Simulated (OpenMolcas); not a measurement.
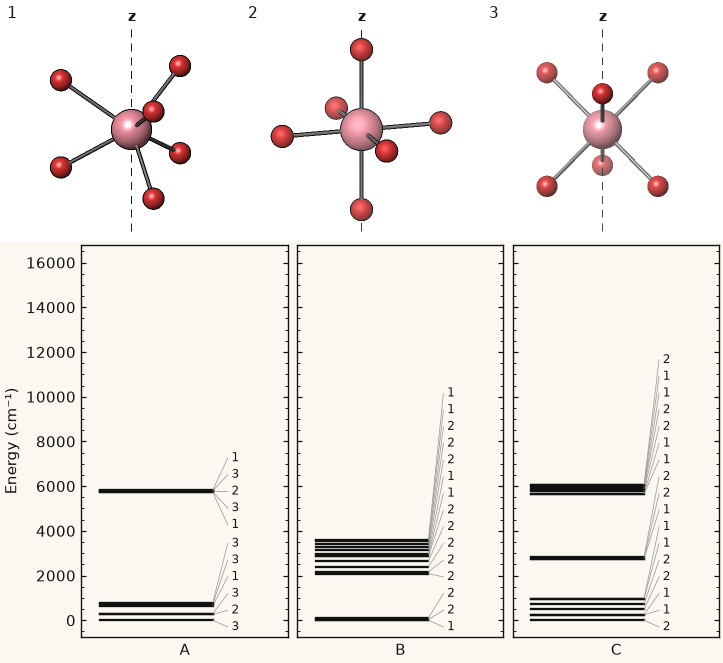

Co³⁺ (3d⁶) among point charges in three arrangements (top) and its lowest levels in each (bottom, numbers are degeneracies). Computed with OpenMolcas: state-averaged SS-CASPT2, IPEA shift 0.25, imaginary shift 0.1 hartree, closed shells 3s 3p correlated, active space 6 electrons in the shell 3d, basis ANO-RCC-VDZP, DKH2 scalar Hamiltonian, spin-orbit coupling by RASSI with atomic mean-field integrals.

(1) 6 point charges of −2 e at 2.09 Å, arranged as: trigonal prism (D3h), axial distortion 1.16
(2) 6 point charges of −2 e at 1.93 Å, arranged as: octahedron (Oh)
(3) 6 point charges of −2.2 e at 2.08 Å, arranged as: trigonal antiprism (D3d), axial distortion 0.94

### Match the level schemes to the arrangements.

A is (2). The ground level is T₂, 3-fold degenerate, 100 % from states of spin multiplicity 5. The next level lies at 266 cm⁻¹ (E). B is (1). The ground level is A₁, non-degenerate, 100 % from states of spin multiplicity 5. The next level lies at 26 cm⁻¹ (E). C is (3). The ground level is E, doubly degenerate, 100 % from states of spin multiplicity 5. Its principal g values are 0.00, 0.00 and 11.39, easy-axis. The next level lies at 235 cm⁻¹ (A₁).

Limits of the model: point charges lack covalency, field too small at true ligand charges; small active space favours high spin, ground spin may be wrong.

Timing: 3 timed runs behind this took 5.5 to 8.7 s of wall time each, on one thread of Arm Neoverse V1 or Intel Xeon at 2.8 GHz (Skylake/Cascade Lake), where recorded. Launch command: `OMP_NUM_THREADS=1 MOLCAS_MEM=1689 MOLCAS_PROJECT=a pymolcas a.inp > a.log`. Some hosts were shared, so the times are rough.
